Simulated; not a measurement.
**GaN2H (triplet): PBE, r2SCAN, PBE0, B3LYP, wB97M-V, B2PLYP over vertical spin and charge gaps, cc-pVTZ**

Aim: run GaN2H (triplet) with these functionals over vertical spin and charge gaps, and hold them against the top wave-function level at the same points.

Program: an electronic-structure code, Gaussian basis. Level of theory: cc-pVTZ, all electrons in the functionals, frozen cores in the correlation of double hybrids and RPA. These are calculated values, not measurements.

To be run: PBE, r2SCAN, PBE0, B3LYP, wB97M-V, B2PLYP, at charge 0, triplet; charge 0, singlet; charge 0, quintet; charge 1, doublet; charge 1, quartet.

6 further runs of the same task are left out: 6 set aside as unsound or not needed. Runs told in other sessions of the task aren't counted.

### 1 The geometry

The geometry is a PBE0/def2-TZVP stationary point (not a proven minimum). No spin-orbit coupling is included. The filled d shell of Ga may be among the frozen orbitals whatever the setting's name suggests.

4 atoms, charge 0, spin multiplicity 3.

Atoms are counted from 1 here; the program's logs count them from 0.

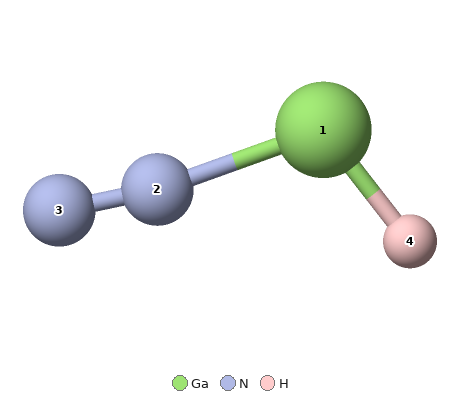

The structure; gallium green, nitrogen light blue, hydrogen pink; atoms are numbered from 1 in the order of the file.

No dispersion term is added; wB97M-V holds VV10 nonlocal correlation. B3LYP takes the VWN-RPA correlation.

The geometry shown and the zero of energy belong to the point charge 0, triplet. The yardstick, UCCSD(T), and other wave-function levels (R restricted, U unrestricted, valence and pair active spaces) come from earlier runs.

### 2 PBE, charge 0, triplet

in.yaml reads:

```yaml
crystal:
  periodic: [false, false, false]
  atoms:
    - {symbol: Ga, position_ang: [0.000000, -0.040877, 0.709707]}
    - {symbol: N, position_ang: [0.000000, 0.089387, -1.254874]}
    - {symbol: N, position_ang: [0.000000, 0.011680, -2.370926]}
    - {symbol: H, position_ang: [0.000000, 1.423157, 1.292326]}
basis:
  gaussian: {orbitals: cc-pVTZ}
magnetization: {spin_polarized: true, initial_magnetization: 2}
hamiltonian: {xc: {name: PBE}}
output: {orbitals: {seedname: orbitals}}
```

Command:

```bash
$ dft run in.yaml --threads 2 --pin off --events-out ev --progress --plain --max-ram 24576MiB --backend cuda --devices 0, --max-vram 18GiB
```

Log, shortened:

```text
Functional definition: PBE
  name "PBE"
  cite "Perdew, Burke & Ernzerhof, Phys. Rev. Lett. 77, 3865 (1996) doi:10.1103/PhysRevLett.77.3865"
  parent pbe
[...]
773 factors; their error is unknown
[...]
mean field -55363.00485098 eV, -2034.5529018809 hartree, gradient 8.4e-6 eV, S^2 2.003333; 3 other end points of the search recorded, 0 dependent functions left out
reference -55363.00488748 eV, -2034.5529032223 hartree; 24, 22 occupied and 93, 95 virtual orbitals, 773 factors
Total energy: -55363.00488748 eV, -2034.5529032223 hartree
```

It took 3.8 s on 1 × H100 (card shared with other runs) with 2 threads of AMD EPYC 7R13, shared host; peak host memory 0.77 GiB.

From the report: ⟨S²⟩ of the determinant 2.003 (pure triplet: 2.00).

### 3 PBE, charge 0, singlet

Changes to in.yaml since step 2:

```diff
@@ -9,3 +9,3 @@
   gaussian: {orbitals: cc-pVTZ}
-magnetization: {spin_polarized: true, initial_magnetization: 2}
+magnetization: {spin_polarized: true, initial_magnetization: 0}
 hamiltonian: {xc: {name: PBE}}
```

Command:

```bash
$ dft run in.yaml --threads 1 --pin off --events-out ev --progress --plain --max-ram 4096MiB --backend cpu
```

Log, shortened:

```text
Functional definition: PBE
  name "PBE"
  cite "Perdew, Burke & Ernzerhof, Phys. Rev. Lett. 77, 3865 (1996) doi:10.1103/PhysRevLett.77.3865"
  parent pbe
[...]
773 factors; their error is unknown
[...]
mean field -55363.71984207 eV, -2034.5791773191 hartree, gradient 5.4e-6 eV, S^2 0.000000; 9 other end points of the search recorded, 0 dependent functions left out
reference -55363.71987446 eV, -2034.5791785092 hartree; 23, 23 occupied and 94, 94 virtual orbitals, 773 factors
Total energy: -55363.71987446 eV, -2034.5791785092 hartree
```

It took 12 s on 1 thread of AMD EPYC 7R13, shared host.

From the report: ⟨S²⟩ of the determinant 0.000 (pure singlet: 0.00).

From charge 0, triplet: -0.715 eV.

### 4 PBE, charge 0, quintet

Changes to in.yaml since step 3:

```diff
@@ -9,3 +9,3 @@
   gaussian: {orbitals: cc-pVTZ}
-magnetization: {spin_polarized: true, initial_magnetization: 0}
+magnetization: {spin_polarized: true, initial_magnetization: 4}
 hamiltonian: {xc: {name: PBE}}
```

Command:

```bash
$ dft run in.yaml --threads 2 --pin off --events-out ev --progress --plain --max-ram 24576MiB --backend cuda --devices 0, --max-vram 18GiB
```

Log, shortened:

```text
Functional definition: PBE
  name "PBE"
  cite "Perdew, Burke & Ernzerhof, Phys. Rev. Lett. 77, 3865 (1996) doi:10.1103/PhysRevLett.77.3865"
  parent pbe
[...]
773 factors; their error is unknown
[...]
mean field -55356.43395568 eV, -2034.3114259326 hartree, gradient 2.2e-5 eV, S^2 6.006391; 12 other end points of the search recorded, 0 dependent functions left out
reference -55356.43399362 eV, -2034.3114273270 hartree; 25, 21 occupied and 92, 96 virtual orbitals, 773 factors
Total energy: -55356.43399362 eV, -2034.3114273270 hartree
```

It took 4.9 s on 1 × H100 (card shared with other runs) with 2 threads of AMD EPYC 7R13, shared host; peak host memory 0.78 GiB.

From the report: ⟨S²⟩ of the determinant 6.006 (pure quintet: 6.00).

From charge 0, triplet: +6.571 eV.

### 5 PBE, charge 1, doublet

Changes to in.yaml since step 4:

```diff
@@ -9,3 +9,4 @@
   gaussian: {orbitals: cc-pVTZ}
-magnetization: {spin_polarized: true, initial_magnetization: 4}
+total_charge: 1
+magnetization: {spin_polarized: true, initial_magnetization: 1}
 hamiltonian: {xc: {name: PBE}}
```

Same command.

Log, shortened:

```text
Functional definition: PBE
  name "PBE"
  cite "Perdew, Burke & Ernzerhof, Phys. Rev. Lett. 77, 3865 (1996) doi:10.1103/PhysRevLett.77.3865"
  parent pbe
[...]
773 factors; their error is unknown
[...]
mean field -55356.07929634 eV, -2034.2983924423 hartree, gradient 4.8e-5 eV, S^2 0.753143; 3 other end points of the search recorded, 0 dependent functions left out
reference -55356.07933498 eV, -2034.2983938624 hartree; 23, 22 occupied and 94, 95 virtual orbitals, 773 factors
Total energy: -55356.07933498 eV, -2034.2983938624 hartree
```

Run time: 7.5 s. Hardware: 1 × H100 (card shared with other runs) with 2 threads of AMD EPYC 7R13, shared host; peak host memory 0.78 GiB.

From the report: ⟨S²⟩ of the determinant 0.753 (pure doublet: 0.75).

From charge 0, triplet: +6.926 eV.

### 6 PBE, charge 1, quartet

Changes to in.yaml since step 5:

```diff
@@ -10,3 +10,3 @@
 total_charge: 1
-magnetization: {spin_polarized: true, initial_magnetization: 1}
+magnetization: {spin_polarized: true, initial_magnetization: 3}
 hamiltonian: {xc: {name: PBE}}
```

Same command.

Log, shortened:

```text
Functional definition: PBE
  name "PBE"
  cite "Perdew, Burke & Ernzerhof, Phys. Rev. Lett. 77, 3865 (1996) doi:10.1103/PhysRevLett.77.3865"
  parent pbe
[...]
773 factors; their error is unknown
[...]
mean field -55350.65249779 eV, -2034.0989612740 hartree, gradient 3.7e-5 eV, S^2 3.754575; 10 other end points of the search recorded, 0 dependent functions left out
reference -55350.65253861 eV, -2034.0989627741 hartree; 24, 21 occupied and 93, 96 virtual orbitals, 773 factors
Total energy: -55350.65253861 eV, -2034.0989627741 hartree
```

Wall time 12 s (1 × H100 (card shared with other runs) with 2 threads of AMD EPYC 7R13, shared host); peak host memory 0.78 GiB.

From the report: ⟨S²⟩ of the determinant 3.755 (pure quartet: 3.75).

From charge 0, triplet: +12.352 eV.

### 7 r2SCAN, charge 0, triplet

Changes to in.yaml since step 6:

```diff
@@ -9,5 +9,3 @@
   gaussian: {orbitals: cc-pVTZ}
-total_charge: 1
-magnetization: {spin_polarized: true, initial_magnetization: 3}
-hamiltonian: {xc: {name: PBE}}
-output: {orbitals: {seedname: orbitals}}
+magnetization: {spin_polarized: true, initial_magnetization: 2}
+hamiltonian: {xc: {name: r2SCAN}}
```

Launched as before.

Log, shortened:

```text
Functional definition: r2SCAN
  name "r2SCAN"
  cite "Furness, Kaplan, Ning, Perdew & Sun, J. Phys. Chem. Lett. 11, 8208 (2020) doi:10.1021/acs.jpclett.0c02405"
  cite "Furness, Kaplan, Ning, Perdew & Sun, J. Phys. Chem. Lett. 11, 9248 (2020) doi:10.1021/acs.jpclett.0c03077"
  parent r2scan
[...]
773 factors; their error is unknown
[...]
mean field -55372.41299633 eV, -2034.8986448454 hartree, gradient 6.5e-5 eV, S^2 2.008650; 3 other end points of the search recorded, 0 dependent functions left out
reference -55372.41301045 eV, -2034.8986453643 hartree; 24, 22 occupied and 93, 95 virtual orbitals, 773 factors
Total energy: -55372.41301045 eV, -2034.8986453643 hartree
```

Run time: 4.1 s. Hardware: 1 × H100 (card shared with other runs) with 2 threads of AMD EPYC 7R13, shared host; peak host memory 0.8 GiB.

From the report: ⟨S²⟩ of the determinant 2.009 (pure triplet: 2.00).

### 8 r2SCAN, charge 0, singlet

Changes to in.yaml since step 7:

```diff
@@ -9,3 +9,4 @@
   gaussian: {orbitals: cc-pVTZ}
-magnetization: {spin_polarized: true, initial_magnetization: 2}
+magnetization: {spin_polarized: true, initial_magnetization: 0}
 hamiltonian: {xc: {name: r2SCAN}}
+output: {forces: true}
```

Command:

```bash
$ dft run in.yaml --threads 1 --pin off --events-out ev --progress --plain --max-ram 4096MiB --backend cpu
```

Log:

```text
Functional definition: r2SCAN
  name "r2SCAN"
  cite "Furness, Kaplan, Ning, Perdew & Sun, J. Phys. Chem. Lett. 11, 8208 (2020) doi:10.1021/acs.jpclett.0c02405"
  cite "Furness, Kaplan, Ning, Perdew & Sun, J. Phys. Chem. Lett. 11, 9248 (2020) doi:10.1021/acs.jpclett.0c03077"
  parent r2scan
  parameter k0 = 0.174
  parameter k1 = 0.065
  parameter a1 = 4.9479
  exchange = r2scan_x(k0 = k0, k1 = k1, a1 = a1)
  correlation = r2scan_c
773 factors; their error is unknown
mean field evaluation 1: about -55369.5041 eV, gradient 2.9e1 eV
mean field evaluation 2: about -55364.5241 eV, gradient 4.1e1 eV
mean field evaluation 4: about -55372.3126 eV, gradient 1.1e1 eV
mean field evaluation 8: about -55372.9399 eV, gradient 1.6e-1 eV
mean field evaluation 16: about -55372.9261 eV, gradient 4.8e-5 eV
mean field evaluation 32: about -55372.9303 eV, gradient 5.3e-6 eV
mean field evaluation 64: about -55372.2279 eV, gradient 9.0e-1 eV
mean field -55372.93026445 eV, -2034.9176540984 hartree, gradient 5.4e-6 eV, S^2 0.131819; 12 other end points of the search recorded, 0 dependent functions left out
the calculation of the forces begins
reference -55372.93027820 eV, -2034.9176546038 hartree; 23, 23 occupied and 94, 94 virtual orbitals, 773 factors
Total energy: -55372.93027820 eV, -2034.9176546038 hartree
Atom 0 at     0.000000    -0.040877     0.709707 Å, force     0.000000    -1.708137     1.776813 eV/Å
Atom 1 at     0.000000     0.089387    -1.254874 Å, force    -0.000000     1.670218    -2.096094 eV/Å
Atom 2 at     0.000000     0.011680    -2.370926 Å, force     0.000000    -0.642883     0.778288 eV/Å
Atom 3 at     0.000000     1.423157     1.292326 Å, force     0.000000     0.680802    -0.459007 eV/Å
Dipole moment:    -0.000000     0.132520    -0.213233 e Å
```

Wall time 34 s (1 thread of AMD EPYC 7R13, shared host); peak memory 0.3 GiB.

From the report: ⟨S²⟩ of the determinant 0.132 (pure singlet: 0.00).

From charge 0, triplet: -0.517 eV.

### 9 r2SCAN, charge 0, quintet

Changes to in.yaml since step 8:

```diff
@@ -9,4 +9,3 @@
   gaussian: {orbitals: cc-pVTZ}
-magnetization: {spin_polarized: true, initial_magnetization: 0}
+magnetization: {spin_polarized: true, initial_magnetization: 4}
 hamiltonian: {xc: {name: r2SCAN}}
-output: {forces: true}
```

Command:

```bash
$ dft run in.yaml --threads 2 --pin off --events-out ev --progress --plain --max-ram 24576MiB --backend cuda --devices 0, --max-vram 18GiB
```

Log, shortened:

```text
Functional definition: r2SCAN
  name "r2SCAN"
  cite "Furness, Kaplan, Ning, Perdew & Sun, J. Phys. Chem. Lett. 11, 8208 (2020) doi:10.1021/acs.jpclett.0c02405"
  cite "Furness, Kaplan, Ning, Perdew & Sun, J. Phys. Chem. Lett. 11, 9248 (2020) doi:10.1021/acs.jpclett.0c03077"
  parent r2scan
[...]
773 factors; their error is unknown
[...]
mean field -55365.83256252 eV, -2034.6568183634 hartree, gradient 2.7e-5 eV, S^2 6.014151; 12 other end points of the search recorded, 0 dependent functions left out
reference -55365.83257703 eV, -2034.6568188965 hartree; 25, 21 occupied and 92, 96 virtual orbitals, 773 factors
Total energy: -55365.83257703 eV, -2034.6568188965 hartree
```

Wall time 6.5 s (1 × H100 (card shared with other runs) with 2 threads of AMD EPYC 7R13, shared host); peak host memory 0.8 GiB.

From the report: ⟨S²⟩ of the determinant 6.014 (pure quintet: 6.00).

From charge 0, triplet: +6.580 eV.

### 10 r2SCAN, charge 1, doublet

Changes to in.yaml since step 9:

```diff
@@ -9,3 +9,4 @@
   gaussian: {orbitals: cc-pVTZ}
-magnetization: {spin_polarized: true, initial_magnetization: 4}
+total_charge: 1
+magnetization: {spin_polarized: true, initial_magnetization: 1}
 hamiltonian: {xc: {name: r2SCAN}}
```

Launched as before.

Log, shortened:

```text
Functional definition: r2SCAN
  name "r2SCAN"
  cite "Furness, Kaplan, Ning, Perdew & Sun, J. Phys. Chem. Lett. 11, 8208 (2020) doi:10.1021/acs.jpclett.0c02405"
  cite "Furness, Kaplan, Ning, Perdew & Sun, J. Phys. Chem. Lett. 11, 9248 (2020) doi:10.1021/acs.jpclett.0c03077"
  parent r2scan
[...]
773 factors; their error is unknown
[...]
mean field -55365.37700387 eV, -2034.6400768919 hartree, gradient 1.5e-5 eV, S^2 0.757615; 0 other end points of the search recorded, 0 dependent functions left out
reference -55365.37701781 eV, -2034.6400774042 hartree; 23, 22 occupied and 94, 95 virtual orbitals, 773 factors
Total energy: -55365.37701781 eV, -2034.6400774042 hartree
```

Wall time 4.3 s (1 × H100 (card shared with other runs) with 2 threads of AMD EPYC 7R13, shared host); peak host memory 0.8 GiB.

From the report: ⟨S²⟩ of the determinant 0.758 (pure doublet: 0.75).

From charge 0, triplet: +7.036 eV.

### 11 r2SCAN, charge 1, quartet

Changes to in.yaml since step 10:

```diff
@@ -10,3 +10,4 @@
 total_charge: 1
-magnetization: {spin_polarized: true, initial_magnetization: 1}
+magnetization: {spin_polarized: true, initial_magnetization: 3}
 hamiltonian: {xc: {name: r2SCAN}}
+output: {forces: true}
```

Same command.

Log:

```text
Functional definition: r2SCAN
  name "r2SCAN"
  cite "Furness, Kaplan, Ning, Perdew & Sun, J. Phys. Chem. Lett. 11, 8208 (2020) doi:10.1021/acs.jpclett.0c02405"
  cite "Furness, Kaplan, Ning, Perdew & Sun, J. Phys. Chem. Lett. 11, 9248 (2020) doi:10.1021/acs.jpclett.0c03077"
  parent r2scan
  parameter k0 = 0.174
  parameter k1 = 0.065
  parameter a1 = 4.9479
  exchange = r2scan_x(k0 = k0, k1 = k1, a1 = a1)
  correlation = r2scan_c
773 factors; their error is unknown
mean field evaluation 1: about -55317.5301 eV, gradient 7.9e1 eV
mean field evaluation 2: about -54803.5925 eV, gradient 2.3e2 eV
mean field evaluation 4: about -55356.7482 eV, gradient 2.7e1 eV
mean field evaluation 8: about -55359.9027 eV, gradient 4.0e0 eV
mean field evaluation 16: about -55360.0169 eV, gradient 8.5e-3 eV
mean field evaluation 32: about -55358.7002 eV, gradient 2.3e-3 eV
mean field -55360.01689287 eV, -2034.4430964458 hartree, gradient 6.1e-5 eV, S^2 3.757274; 3 other end points of the search recorded, 0 dependent functions left out
the calculation of the forces begins
reference -55360.01690752 eV, -2034.4430969842 hartree; 24, 21 occupied and 93, 96 virtual orbitals, 773 factors
Total energy: -55360.01690752 eV, -2034.4430969842 hartree
Atom 0 at     0.000000    -0.040877     0.709707 Å, force    -0.000000    -3.862820    -1.608730 eV/Å
Atom 1 at     0.000000     0.089387    -1.254874 Å, force    -0.000000     0.607202     0.989378 eV/Å
Atom 2 at     0.000000     0.011680    -2.370926 Å, force     0.000000    -0.104370    -0.035842 eV/Å
Atom 3 at     0.000000     1.423157     1.292326 Å, force     0.000000     3.359988     0.655193 eV/Å
Dipole moment:    -0.000000     0.362561     0.387774 e Å
```

Wall time 6 s (1 × H100 (card shared with other runs) with 2 threads of AMD EPYC 7R13, shared host); peak host memory 0.8 GiB.

From the report: ⟨S²⟩ of the determinant 3.757 (pure quartet: 3.75).

From charge 0, triplet: +12.396 eV.

### 12 PBE0, charge 0, triplet

Changes to in.yaml since step 11:

```diff
@@ -9,5 +9,4 @@
   gaussian: {orbitals: cc-pVTZ}
-total_charge: 1
-magnetization: {spin_polarized: true, initial_magnetization: 3}
-hamiltonian: {xc: {name: r2SCAN}}
-output: {forces: true}
+magnetization: {spin_polarized: true, initial_magnetization: 2}
+hamiltonian: {xc: {name: PBE0}}
+output: {orbitals: {seedname: orbitals}}
```

Same command.

Log, shortened:

```text
Functional definition: PBE0
  name "PBE0"
  cite "Adamo & Barone, J. Chem. Phys. 110, 6158 (1999) doi:10.1063/1.478522"
  cite "Perdew, Burke & Ernzerhof, Phys. Rev. Lett. 77, 3865 (1996) doi:10.1103/PhysRevLett.77.3865"
  parent pbe
[...]
816 factors; their error is unknown
[...]
mean field -55363.81346918 eV, -2034.5826180517 hartree, gradient 3.9e-5 eV, S^2 2.007870; 1 other end points of the search recorded, 0 dependent functions left out
reference -55363.81349660 eV, -2034.5826190593 hartree; 24, 22 occupied and 93, 95 virtual orbitals, 816 factors
Total energy: -55363.81349660 eV, -2034.5826190593 hartree
```

It took 6 s on 1 × H100 (card shared with other runs) with 2 threads of AMD EPYC 7R13, shared host; peak host memory 0.78 GiB.

From the report: ⟨S²⟩ of the determinant 2.008 (pure triplet: 2.00).

### 13 PBE0, charge 0, singlet

Changes to in.yaml since step 12:

```diff
@@ -9,4 +9,4 @@
   gaussian: {orbitals: cc-pVTZ}
-magnetization: {spin_polarized: true, initial_magnetization: 2}
+magnetization: {spin_polarized: true, initial_magnetization: 0}
 hamiltonian: {xc: {name: PBE0}}
-output: {orbitals: {seedname: orbitals}}
+output: {forces: true, orbitals: {seedname: orbitals}}
```

Command:

```bash
$ dft run in.yaml --threads 1 --pin off --events-out ev --progress --plain --max-ram 4096MiB --backend cpu
```

Log, shortened:

```text
Functional definition: PBE0
  name "PBE0"
  cite "Adamo & Barone, J. Chem. Phys. 110, 6158 (1999) doi:10.1063/1.478522"
  cite "Perdew, Burke & Ernzerhof, Phys. Rev. Lett. 77, 3865 (1996) doi:10.1103/PhysRevLett.77.3865"
  parent pbe
[...]
816 factors; their error is unknown
[...]
mean field -55364.42428640 eV, -2034.6050651705 hartree, gradient 8.9e-6 eV, S^2 0.000000; 2 other end points of the search recorded, 0 dependent functions left out
[...]
Total energy: -55364.42431071 eV, -2034.6050660638 hartree
Atom 0 at     0.000000    -0.040877     0.709707 Å, force    -0.000000    -1.960043     2.182932 eV/Å
Atom 1 at     0.000000     0.089387    -1.254874 Å, force    -0.000000     1.707165    -3.672827 eV/Å
Atom 2 at     0.000000     0.011680    -2.370926 Å, force     0.000000    -0.587970     1.952189 eV/Å
Atom 3 at     0.000000     1.423157     1.292326 Å, force     0.000000     0.840848    -0.462294 eV/Å
Dipole moment:    -0.000000     0.155980    -0.282093 e Å
```

It took 9.5 s on 1 thread of AMD EPYC 7R13, shared host; peak memory 0.41 GiB.

From the report: ⟨S²⟩ of the determinant 0.000 (pure singlet: 0.00).

From charge 0, triplet: -0.611 eV.

### 14 PBE0, charge 0, quintet

Changes to in.yaml since step 13:

```diff
@@ -9,4 +9,4 @@
   gaussian: {orbitals: cc-pVTZ}
-magnetization: {spin_polarized: true, initial_magnetization: 0}
+magnetization: {spin_polarized: true, initial_magnetization: 4}
 hamiltonian: {xc: {name: PBE0}}
-output: {forces: true, orbitals: {seedname: orbitals}}
+output: {orbitals: {seedname: orbitals}}
```

Command:

```bash
$ dft run in.yaml --threads 2 --pin off --events-out ev --progress --plain --max-ram 24576MiB --backend cuda --devices 0, --max-vram 18GiB
```

Log, shortened:

```text
Functional definition: PBE0
  name "PBE0"
  cite "Adamo & Barone, J. Chem. Phys. 110, 6158 (1999) doi:10.1063/1.478522"
  cite "Perdew, Burke & Ernzerhof, Phys. Rev. Lett. 77, 3865 (1996) doi:10.1103/PhysRevLett.77.3865"
  parent pbe
[...]
816 factors; their error is unknown
[...]
mean field -55357.04704906 eV, -2034.3339566989 hartree, gradient 1.9e-5 eV, S^2 6.011575; 5 other end points of the search recorded, 0 dependent functions left out
reference -55357.04707768 eV, -2034.3339577506 hartree; 25, 21 occupied and 92, 96 virtual orbitals, 816 factors
Total energy: -55357.04707768 eV, -2034.3339577506 hartree
```

It took 3.5 s on 1 × H100 (card shared with other runs) with 2 threads of AMD EPYC 7R13, shared host; peak host memory 0.79 GiB.

From the report: ⟨S²⟩ of the determinant 6.012 (pure quintet: 6.00).

From charge 0, triplet: +6.766 eV.

### 15 PBE0, charge 1, doublet

Changes to in.yaml since step 14:

```diff
@@ -9,3 +9,4 @@
   gaussian: {orbitals: cc-pVTZ}
-magnetization: {spin_polarized: true, initial_magnetization: 4}
+total_charge: 1
+magnetization: {spin_polarized: true, initial_magnetization: 1}
 hamiltonian: {xc: {name: PBE0}}
```

The command is unchanged.

Log, shortened:

```text
Functional definition: PBE0
  name "PBE0"
  cite "Adamo & Barone, J. Chem. Phys. 110, 6158 (1999) doi:10.1063/1.478522"
  cite "Perdew, Burke & Ernzerhof, Phys. Rev. Lett. 77, 3865 (1996) doi:10.1103/PhysRevLett.77.3865"
  parent pbe
[...]
816 factors; their error is unknown
[...]
mean field -55356.95055507 eV, -2034.3304106102 hartree, gradient 2.9e-5 eV, S^2 0.755570; 0 other end points of the search recorded, 0 dependent functions left out
reference -55356.95058409 eV, -2034.3304116765 hartree; 23, 22 occupied and 94, 95 virtual orbitals, 816 factors
Total energy: -55356.95058409 eV, -2034.3304116765 hartree
```

It took 4.9 s on 1 × H100 (card shared with other runs) with 2 threads of AMD EPYC 7R13, shared host; peak host memory 0.79 GiB.

From the report: ⟨S²⟩ of the determinant 0.756 (pure doublet: 0.75).

From charge 0, triplet: +6.863 eV.

(Part 1 of 3 ends here.)
